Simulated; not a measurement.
# BH₂ (doublet): trial inputs and their diagnosis at distance B1–H2 = 1.340 Å

3 inputs are run for BH₂ (doublet) as typed; the log has to tell whether the result can be used and what must change.

The runs use an electronic-structure code, Gaussian basis; the settings change from run to run.

15 further runs of the same task are left out: 11 that didn't finish, 4 set aside as unsound or not needed.

## Step 1: What is computed

The geometry derives from a PBE0/def2-TZVP stationary point (not a proven minimum). One bond is set to the value named and the two fragments are kept rigid.

3 atoms, charge 0, spin multiplicity 2.

Atoms are counted from 1 here; the program's logs count them from 0.

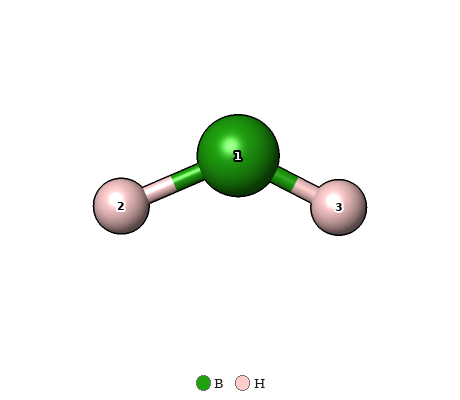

The structure; boron green, hydrogen pink; atoms are numbered from 1 in the order of the file.

## Step 2: Attempt 1

Contents of in.yaml:

```yaml
crystal:
  periodic: [false, false, false]
  atoms:
    - {symbol: B, position_ang: [0.000000, -0.085001, 0.010567]}
    - {symbol: H, position_ang: [0.000000, 0.487634, -1.200915]}
    - {symbol: H, position_ang: [0.000000, 0.424072, 1.087575]}
basis:
  gaussian: {orbitals: "6-31++G**"}
magnetization: {spin_polarized: false, initial_magnetization: 1}
correlation: {method: sc_nevpt2, electrons: valence, active_space: {window: {electrons: 3, orbitals: 3}, states: [{multiplicity: 2, irrep: E1u, weights: [1]}]}}
scf: {omitted_lower_state_checks: [cluster_reference]}
```

On the command line:

```console
> dft run in.yaml --threads 1 --pin off --events-out ev --progress --plain --max-ram 2393MiB
```

Output:

```text
Functional definition: HF
  name "HF"
  cite "Fock, Z. Phys. 61, 126 (1930) doi:10.1007/BF01340294"
  parent pbe
  exchange = exact_x
  correlation = 0
these checks for a lower state are left out or cut short: cluster_reference
the irreps are read with x along [0.000, 1.000, 0.000], y along [0.000, 0.000, 1.000] and z along [1.000, 0.000, 0.000] of the geometry given
494 factors; integrals over basis functions are off by at most 2.4e-7 eV
mean field evaluation 1: about -699.7459 eV, gradient 8.7e0 eV
mean field evaluation 2: about -699.7459 eV, gradient 8.7e0 eV
mean field evaluation 4: about -700.5072 eV, gradient 4.1e-1 eV
mean field evaluation 8: about -700.5095 eV, gradient 7.7e-4 eV
mean field evaluation 16: about -700.5080 eV, gradient 3.0e-1 eV
mean field -700.50946496 eV, -25.7432480149 hartree, gradient 5.2e-6 eV, S^2 0.750000; 2 other end points of the search recorded, 0 dependent functions left out
reference -700.50946496 eV, -25.7432480149 hartree; 4, 3 occupied and 27, 28 virtual orbitals, 494 factors
Error: the irrep E1u is not accepted for these orbitals, which take A', A'', or 1 to 2
```

It took 0.12 s on 1 thread of Arm Neoverse V2, shared host.

**Diagnosis.** The run stopped with an error. The symmetry label isn't in the molecule's group. To mend it, name an irrep that the log lists.

## Step 3: Attempt 2

Contents of in.yaml:

```yaml
crystal:
  periodic: [false, false, false]
  atoms:
    - {symbol: B, position_ang: [0.000000, -0.085001, 0.010567]}
    - {symbol: H, position_ang: [0.000000, 0.487634, -1.200915]}
    - {symbol: H, position_ang: [0.000000, 0.424072, 1.087575]}
basis:
  gaussian: {orbitals: aug-cc-pVDZ}
magnetization: {spin_polarized: false, initial_magnetization: 1}
correlation: {method: full_ci, electrons: all}
accuracy: high
scf: {lower_state_search: light}
```

The command is unchanged.

Output:

```text
Error: YAML parse error: error: line 10 column 23: unknown variant `full_ci`, expected one of mp2, rpa, ccsd, ccsd_t, bccd, bccd_t, ccsdt, ccsdt_q, ccsdt_q_b, ccsdtq, fci, sc_nevpt2, fic_nevpt4_sd, fic_mrcisd_q, fic_mrcisd_q_relaxed
  --> <input>:10:23
   |
 8 |   gaussian: {orbitals: aug-cc-pVDZ}
 9 | magnetization: {spin_polarized: false, initial_magnetization: 1}
10 | correlation: {method: full_ci, electrons: all}
   |                       ^ unknown variant `full_ci`, expected one of mp2, rpa, ccsd, ccsd_t, bccd, bccd_t, ccsdt, ccsdt_q, ccsdt_q_b, ccsdtq, fci, sc_nevpt2, fic_nevpt4_sd, fic_mrcisd_q, fic_mrcisd_q_relaxed
11 | accuracy: high
12 | scf: {lower_state_search: light}
   |
```

Run time: 0.03 s. Hardware: 1 thread of Arm Neoverse V2, shared host.

Diagnosis: The run was refused. The method's name isn't one that the program knows. Cure: name one from the list in the message.

## Step 4: Attempt 3

Contents of in.yaml:

```yaml
crystal:
  periodic: [false, false, false]
  atoms:
    - {symbol: B, position_ang: [0.000000, -0.085001, 0.010567]}
    - {symbol: H, position_ang: [0.000000, 0.487634, -1.200915]}
    - {symbol: H, position_ang: [0.000000, 0.424072, 1.087575]}
basis:
  gaussian: {orbitals: 6-31G}
magnetization: {spin_polarized: false, initial_magnetization: 1}
hamiltonian: {xc: {name: PBE}}
correlation: {method: afqmc, electrons: all}
accuracy: high
```

Same command.

Output:

```text
Error: YAML parse error: error: line 11 column 23: unknown variant `afqmc`, expected one of mp2, rpa, ccsd, ccsd_t, bccd, bccd_t, ccsdt, ccsdt_q, ccsdt_q_b, ccsdtq, fci, sc_nevpt2, fic_nevpt4_sd, fic_mrcisd_q, fic_mrcisd_q_relaxed
  --> <input>:11:23
   |
 9 | magnetization: {spin_polarized: false, initial_magnetization: 1}
10 | hamiltonian: {xc: {name: PBE}}
11 | correlation: {method: afqmc, electrons: all}
   |                       ^ unknown variant `afqmc`, expected one of mp2, rpa, ccsd, ccsd_t, bccd, bccd_t, ccsdt, ccsdt_q, ccsdt_q_b, ccsdtq, fci, sc_nevpt2, fic_nevpt4_sd, fic_mrcisd_q, fic_mrcisd_q_relaxed
12 | accuracy: high
   |
```

It took 0.03 s on 1 thread of Arm Neoverse V2, shared host.

What is wrong: The run was refused. The method's name isn't one that the program knows. Fix: name one from the list in the message.

## Step 5: Summary

| attempt | level | ended | cause | time |
| --- | --- | --- | --- | --- |
| 1 | NEVPT2(3,3)/6-31++G** | stopped by an error | the symmetry label isn't in the molecule's group | 0.12 s |
| 2 | 'full_ci'/aug-cc-pVDZ | refused | the method's name isn't one that the program knows | 0.03 s |
| 3 | 'afqmc'/6-31G | refused | the method's name isn't one that the program knows | 0.03 s |

1 stopped by an error, 2 refused.
